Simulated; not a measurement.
# Which axis? Three views of EuZn₂Sb₂

EuZn₂Sb₂ (space group P3̄m1, No. 164); a = 4.429 Å and c = 7.129 Å. The picture shows the structure after relaxing cell and atoms with LDA.

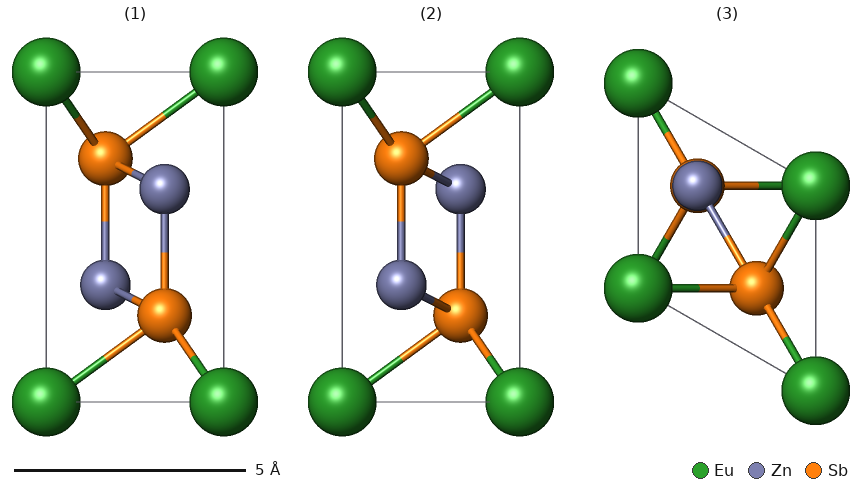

**Which panel looks down c?** Panel (3). Down c the outline of a hexagonal cell is a rhombus with angles of 60° and 120°, 4.43 Å on a side. The other two show rectangles of 3.84 by 7.13 Å, since a and b make an angle of 120° and so one of them is seen foreshortened.

Atoms that lie behind one another merge in such a view: the 12 balls drawn show at 8 places down a, 8 places down b and 6 places down c.

Cost of the run (cell relaxation, LDA, spin-polarised, EuZn2Sb2, 5 atoms, k-mesh 9×9×6, cutoff 420 eV): 9.8 s of wall time on 1 × NVIDIA GB200 (shared by up to 2 runs) with 16 threads of Arm Neoverse V2, shared host.
